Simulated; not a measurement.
# Hf_Sr in SrO (Fm-3m), charge +2, part 2 of 2

How does the lattice of SrO (Fm-3m) respond to Hf_Sr at charge +2, and which states lie at the filling edge? The model is a cell of 54 host atoms with 1 Sr taken out and 1 Hf put in.

Plane-wave PAW DFT, r2SCAN; relaxation and single points of a defect supercell at fixed charge in a uniform background.

So far: The structure; Relaxing the atoms, r2SCAN.

## 3. Levels and charges at this geometry

Level of this step: plane-wave PAW DFT, r2SCAN; single point of a charged defect supercell on the structure relaxed with r2SCAN; PAW set soft_1.

The relaxed structure is kept and the sampling changed to a 2×2×2 shifted mesh. This run also reports how far each state near the gap is spread.

The sampling is now a 2×2×2 shifted mesh.

The input, qp2.point/input.yaml:

```yaml
crystal:
  checkpoint: "../qp2.relax.run"
  host: checkpoint
total_charge: 2
basis:
  ecutwfc: 500
  xc_grid: 2
hamiltonian:
  xc: r2scan
  pseudopotentials: { kind: paw, paw: { folder: soft_1 } }
kpoints:
  mp_grid: { grid: [2, 2, 2], shift: [0.5, 0.5, 0.5] }
scf:
  occupations: { method: fermi_dirac, width: 0.01 }
  max_iter: 100
output:
  forces: true
  eigenvalues: true
  charged_corrections:
    epsilon: 3.86
    static_epsilon: 21.43
    defect_position: [0.5, 0.5, 0.5]
  eigenstates: { localisation: true }
  populations: true
checkpoint:
  read: "../qp2.relax.run"
  write: "../qp2.point.run"
  compress: false
  write_wavefunctions: false
  write_every: 100000
```

Started as:

```bash
$ dft run input.yaml --threads 4 --pin off --max-ram 15073MiB --backend cpu --events-out ev --progress --plain --runs-dir out
```

Numbers of over 12 decimals in the logs are rounded to 6 here.

Output:

```text
[...]
crystal.checkpoint: the structure is that of <dir>, a `relax` run, at its step 6: its result, under r2scan at a charge of 2 e; 54 atoms read, 0 with a starting moment; crystal.structure_sha256 for this input is
[...]
Crystal: 54 atoms, lattice volume = 927.516 Å³
Basis set: ecut = 500 eV, 23505 PW (Γ), exchange–correlation on 160×160×160 points (8 copies of the dense FFT grid, shifted against one another)
Bands: 277, of which v1, the nominal top of the filled ones, is band 223 counted from 1 (222 counted from 0)
Symmetry: 1 space group operations
[...]
k-points: 4 of 8 (time reversal used)
[...]
SCF iter   1: F=—  HF=-123631.179228 eV  |F-HF|=—  |Δ(HF+E_count)|=         —  Δρ=5.27e-4  dr2=2.70e-3  dr2_τ=1.40e-4  ethr=2.63e-7  ⟨swp⟩=14.0  Hψ=10409  notcnv=0  defer=1
eigensolver tolerance schedule calibrated: the retry pair's looser diagonalisation under-reported the residual by θ = 0.57 (0.14/decade); [...]
[...]
SCF iter   2: F=—  HF=-123631.178649 eV  |F-HF|=—  |Δ(HF+E_count)|=   5.79e-4  Δρ=2.56e-4  dr2=2.90e-4  dr2_τ=1.04e-4  ethr=2.63e-7  ⟨swp⟩=2.0  Hψ=2010  notcnv=0  defer=2
[...]
SCF iter   6: F=-123631.180341 eV  HF=-123631.180341 eV  |F-HF|=1.96e-9  |Δ(HF+E_count)|=   1.65e-7  Δρ=2.45e-6  dr2=3.65e-8  dr2_τ=4.50e-9  ethr=1.16e-11  ⟨swp⟩=12.0  Hψ=6274  notcnv=0
SCF 1 converged in 6 iterations: F = -123631.180341 eV  dr2 = 3.65e-8
[...]
SCF converged after 6 iterations
Free energy (F): -123631.180341 eV
[...]
Internal energy: -123631.180341 eV  (E = F + TS)
E sigma→0 (E₀):  -123631.180341 eV
Fermi energy:    9.646698 eV
[...]
--- Forces (eV/Å), atoms counted from 1 ---
  atom   1  Sr    -0.00241289    -0.00027453     0.00953178
  atom   2  O     -0.00563014    -0.00955723    -0.00647298
  [... 6 atoms left out ...]
  atom   9  Sr     0.00157822    -0.00021674    -0.00242527
  [... 1 atom left out ...]
  atom  11  Sr     0.00646752    -0.00274819    -0.00533622
  [... 3 atoms left out ...]
  atom  15  Sr     0.00333738    -0.00474986    -0.00511916
  [... 11 atoms left out ...]
  atom  27  Hf     0.00288440    -0.00008503    -0.00419284
  [... 2 atoms left out ...]
  atom  30  O     -0.00042703    -0.00673398    -0.01377282
  [... 3 atoms left out ...]
  atom  34  O     -0.00660963    -0.01010647     0.00432970
  [... 1 atom left out ...]
  atom  36  O      0.00763834     0.00120014     0.00240868
  [... 9 atoms left out ...]
  atom  46  O     -0.01591516    -0.00284511    -0.00057328
  [... 1 atom left out ...]
  atom  48  O     -0.00023172     0.01173398    -0.00366437
  [... 3 atoms left out ...]
  atom  52  O      0.00973437    -0.00527041     0.02058859
  [... 2 atoms left out ...]
  max |Σ_I F_I| component: 4.18e-3 eV/Å
--- Charged-cell corrections in eV (Makov–Payne, q = +2.000 e, ε = 3.860 of the electrons, 21.430 with the ions) ---
[...]
E_corr1          = +2.209667  (monopole, q²α_M/2εL)
  F Makov-Payne    = n/a  (the rows are of the electrons' constant alone; dft place-levels tells what screens the charge)
[...]
--- Band table (eV) ---
[...]
[... further k-points left out ...]
--- Löwdin populations: 54 sites ---
  site symbol       q [e]
     0     Sr      8.3311
     1      O      7.3589
  [... 6 atoms left out ...]
     8     Sr      8.3190
  [... 1 atom left out ...]
    10     Sr      8.3190
  [... 3 atoms left out ...]
    14     Sr      8.3190
  [... 11 atoms left out ...]
    26     Hf     24.6931
  [... 2 atoms left out ...]
    29      O      7.1478
  [... 3 atoms left out ...]
    33      O      7.1474
  [... 1 atom left out ...]
    35      O      7.1484
  [... 9 atoms left out ...]
    45      O      7.1469
  [... 1 atom left out ...]
    47      O      7.1481
  [... 3 atoms left out ...]
    51      O      7.1470
  [... 2 atoms left out ...]
  spilling = 0.016367 (of n_electrons = 446.000000)
```

Elapsed: 69 s, on 4 threads of Intel Xeon 6975P-C (Granite Rapids), shared host; peak memory 5.9 GiB.

In the SCF lines HF is the Harris–Foulkes energy and dr2 the Hartree energy of the density residual, in eV; the loop may stop once dr2 is under the threshold and the program's other checks hold. Hψ counts applications of the Hamiltonian.

Under r2SCAN at a 2×2×2 shifted mesh the largest force component on this structure is 0.02 eV/Å.

From eigenstates.tsv, first k-point; energies on the run's zero. The participation number counts the atoms that a state is spread over, of 54; bands count from 0.

```tsv
spin	band	energy (eV)	occupation	participation	largest share on	share
both	217	7.549	2.00	19.0	O54	0.08
both	218	7.551	2.00	15.8	O28	0.11
both	219	7.551	2.00	15.9	O28	0.11
both	220	7.557	2.00	16.3	O18	0.09
both	221	7.642	2.00	18.7	O54	0.07
both	222	7.642	2.00	18.7	O54	0.07
both	223	11.865	0.00	45.0	Sr41	0.04
both	224	11.865	0.00	45.1	Sr17	0.04
both	225	11.933	0.00	44.1	Sr41	0.04
both	226	12.215	0.00	49.5	Sr13	0.03
both	227	12.374	0.00	47.1	Sr3	0.03
```

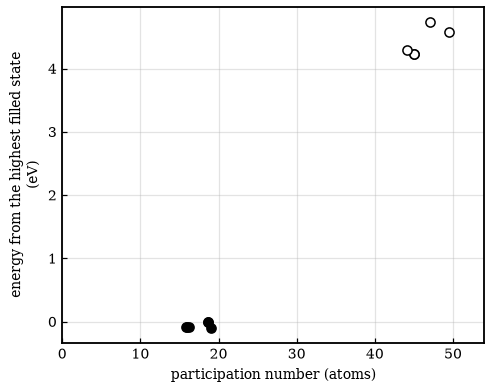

States next to the filling edge at the first k-point: energy against spread. Filled marks are occupied, open marks empty.

Under r2SCAN at the first k-point of a 2×2×2 shifted mesh, the highest filled state is spread over 19 of 54 atoms, and the lowest empty one, 4.22 eV above it, is spread over 45 of 54 atoms.

Valence electrons by atom (Löwdin), nearest atoms first, with the excess over far atoms of the same element, which can also hold differences between inequivalent host sites (the log counts sites from 0):

```tsv
atom	distance from the centre (Å)	electrons	excess
Hf27	0.01	24.693	-
O34	2.16	7.147	-0.218
O30	2.17	7.148	-0.218
O46	2.17	7.147	-0.218
O36	2.17	7.148	-0.217
O52	2.17	7.147	-0.218
O48	2.18	7.148	-0.217
Sr9	3.63	8.319	-0.009
```

From the caveats of place-levels on the r2SCAN run of this state at a 2×2×2 shifted mesh, each cut to its opening words:

- charge +2: how wide its charge is, is not read beside other atoms or cores, and a band state would take no correction
- charge +2: its alignment with the host at atomic sites is doubtful: the cell is too small to show whether the defect's potential has decayed: take a larger one

## 4. Summary of results

| Item | Value |
| --- | --- |
| charge | +2 |
| total moment | none, the run has no spin polarisation |
| energy gained in the first finished relaxation of this state as set up | 5.85 eV, from the randomly displaced start |
| largest displacement from the ideal sites | 0.41 Å |
| neighbours of Hf27 | O 2.17, O 2.17, O 2.17, O 2.17, O 2.17, O 2.17 Å |
| move of Hf27 off its site | 0.00 Å |
| highest filled state at the first k-point | spread over 19 of 54 atoms |
| lowest empty state at the first k-point | 4.22 eV above it, spread over 45 of 54 atoms |

What this shows: At charge +2 the cell relaxes by 5.85 eV from its start (a figure that depends in part on that start) in its first finished relaxation; after the last one (r2SCAN) atoms stand up to 0.41 Å from the ideal sites; at the first k-point the highest filled state is spread over 19 of 54 atoms and the lowest empty one lies 4.22 eV above it. place-levels (r2SCAN) holds charge +2 at 0 μB, and puts (+2/+1) at 3.74 eV above the valence top, with a gap of 3.80 eV. The energy fell by 5.850 eV from the randomly displaced start; against the sites as typed, O52 ends farthest off, by 0.41 Å, once the mean shift is taken out. Against a neutral run at the same places, place-levels reads the difference in charge as wide (3.66 Å where it is widest against the cell, wide from 1.55 Å); the carrier so read can be that of either run. What this leaves open: r2SCAN makes the gap too small and tends to spread out bound carriers; spin–orbit coupling, which can matter with heavy atoms, is left out.

[Logs are printed without paths, hosts, clocks, repeated set-up lines and the standing remarks that a program may print on its own settings, such as how far it seeks lower states.]

[Hosts, paths, dates, database ids (printed as entryN), source tags and the programs' standing remarks are cut or masked in the printed files.]

[A defect's name tells the site on which it was built; relaxed atoms can leave that site.]

[For some hosts the program warned that the k-mesh of the response run may be too coarse for force constants and the static dielectric constant; such warnings are not shown here.]
